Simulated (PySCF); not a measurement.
# r2SCAN/STO-6G run of HNCO (SMILES N=C=O)

What is the energy change on altering one bond length of HNCO at r2SCAN/STO-6G? Input form: a Python script.

The calculation is run with PySCF 2.14.0.

6 further runs of the same task are left out: 6 set aside as unsound or not needed.

**Experimental background.**

Double ionization of gaseous HNCO, studied in an effusive jet by photoelectron–photoelectron coincidence at a photon energy of 40.8 eV, sets in at 32.2 ± 0.2 eV and peaks at 32.8 ± 0.3 eV [1]. The peak is reported as the vertical energy, and is therefore the figure to set beside a calculation at the neutral geometry. With the help of a calculation, the band is assigned to the ³A″ ground state of HNCO²⁺, formed by removing one electron each from the 2a″ and 9a′ orbitals [1]. The vertical triple ionization energy is 65 ± 1 eV, derived from spectral onsets in multi-electron coincidence measurements involving C 1s hole and core–valence states [1].

Infrared bands of the monomer isolated in solid argon at 10 K lie at 3511.5 cm⁻¹ (N–H stretch, in a region containing a Fermi resonance doublet), 770.0 cm⁻¹ (HNC bend) and 573.5 cm⁻¹ (NCO bend) [4]. The antisymmetric NCO stretch is at 2259.0 cm⁻¹ [3][4]. For the N–H stretch, anharmonicity places the observed fundamental well below the harmonic frequency, and the argon matrix lowers it by roughly a further 30 cm⁻¹ from the gas-phase position.

A pure HNCO multilayer on gold at 17 K, examined by reflection–absorption infrared spectroscopy, absorbs at 2240 cm⁻¹ (N=C=O asymmetric stretch) and at 3231, 3362 and 3554 cm⁻¹, all three assigned to N–H stretching [2]. These bands belong to the molecular solid and not to the free molecule; hydrogen bonding probably accounts for the two lower N–H positions. The 3554 cm⁻¹ band lies above that of the argon-isolated monomer, which is unusual for a hydrogen-bonded N–H stretch and makes its assignment doubtful.

Sources

[1] "Double and triple ionization of isocyanic acid" (2019, arXiv:1908.11441)
[2] "Hydrogenation at low temperatures does not always lead to saturation: the case of HNCO" (2015, arXiv:1502.03282)
[3] "Structure and IR Spectroscopic Properties of HNCO Complexes with SO2 Isolated in Solid Argon" (2021, doi:10.3390/molecules26216441)
[4] "Experimental FTIR-MI and Theoretical Studies of Isocyanic Acid Aggregates" (2023, doi:10.3390/molecules28031430)

This is context; the session makes no direct comparison.

### Step 1. Starting point

HNCO has 4 atoms, charge 0, and is taken as a singlet. SMILES: `N=C=O`. The coordinates come from a PBE0-D4/def2-TZVP relaxation.

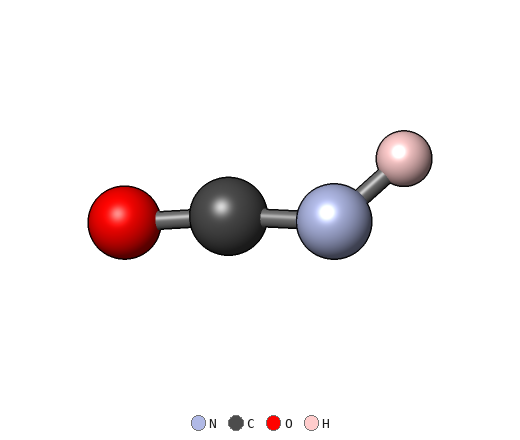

Viewed from a chosen angle; nitrogen light blue, carbon dark grey, oxygen red, hydrogen pink.

### Step 2. A single-point energy at r2SCAN/STO-6G

geometry.xyz reads:

```xyz
4
CHNO
N      0.505000    -0.390800    -0.422600
C     -0.462300     0.160800     0.046400
O     -1.461800     0.645200     0.383400
H      1.419000    -0.415200    -0.007200
```

input.py reads:

```python
from pyscf import gto, dft

molecule = gto.M(
    atom='geometry.xyz',
    basis='sto-6g',
    verbose=3,
    max_memory=1860,
    spin=0,
)

mf = dft.RKS(molecule)
mf.xc = 'r2scan'
mf.grids.level = 5
mf.conv_tol = 1e-10
mf.kernel()
if not mf.converged:
    mf = mf.newton().run(mf.mo_coeff, mf.mo_occ)

e_final = mf.e_tot
print('Final energy', e_final)
```

Launch:

```
OMP_NUM_THREADS=1 python input.py
```

What it wrote:

```text
converged SCF energy = -167.958571408306
Final energy -167.95857140830552
```

It took 3.6 s on 1 thread of Arm Neoverse V2, shared host; peak memory 0.19 GiB.

### Step 3. The distorted shape

run.py reads:

```python
from pyscf import gto, dft

mol = gto.Mole()
mol.atom = '''
N        0.704871      -0.487666      -0.489990
C       -0.262429       0.063934      -0.020990
O       -1.461800       0.645200       0.383400
H        1.618871      -0.512066      -0.074590
'''
mol.max_memory = 1860
mol.basis = 'sto-6g'
mol.verbose = 3
mol.spin = 0
mol.build()

myscf = dft.RKS(mol, xc='r2scan')
myscf.grids.level = 5
myscf.conv_tol = 1e-10
myscf.kernel()
if not myscf.converged:
    myscf = myscf.newton().run(myscf.mo_coeff, myscf.mo_occ)

etot = myscf.e_tot
print('E(%s) = %.9f' % ('R2SCAN', etot))
```

Launch:

```
OMP_NUM_THREADS=1 python run.py
```

What it wrote:

```text
converged SCF energy = -167.931623039371
E(R2SCAN) = -167.931623039
```

Run time: 3.9 s. Hardware: 1 thread of Arm Neoverse V2, shared host; peak memory 0.19 GiB.

### Step 4. What came out

Level: r2SCAN/STO-6G.

| quantity | value |
| --- | --- |
| first shape: total energy | -167.95857 Eh |
| first shape: dipole moment | 1.70 D |
| first shape: HOMO energy | -4.79 eV |
| first shape: LUMO energy | 2.07 eV |
| first shape: HOMO–LUMO gap | 6.86 eV |
| distorted shape: total energy | -167.93162 Eh |
| distorted shape: dipole moment | 2.04 D |
| distorted shape: HOMO energy | -4.11 eV |
| distorted shape: LUMO energy | 0.95 eV |
| distorted shape: HOMO–LUMO gap | 5.07 eV |
| energy change with the C2–O3 bond stretched from 1.161 to 1.393 Å | 0.733 eV |

With the C2–O3 bond stretched from 1.161 to 1.393 Å the energy rises by 0.73 eV (16.9 kcal/mol). The first shape isn't relaxed at this level, so the change isn't measured from a minimum. The minimal basis adds a large error of its own. Mulliken charges (first shape) run from -0.38 on N1 to +0.30 on C2; they depend strongly on the basis.
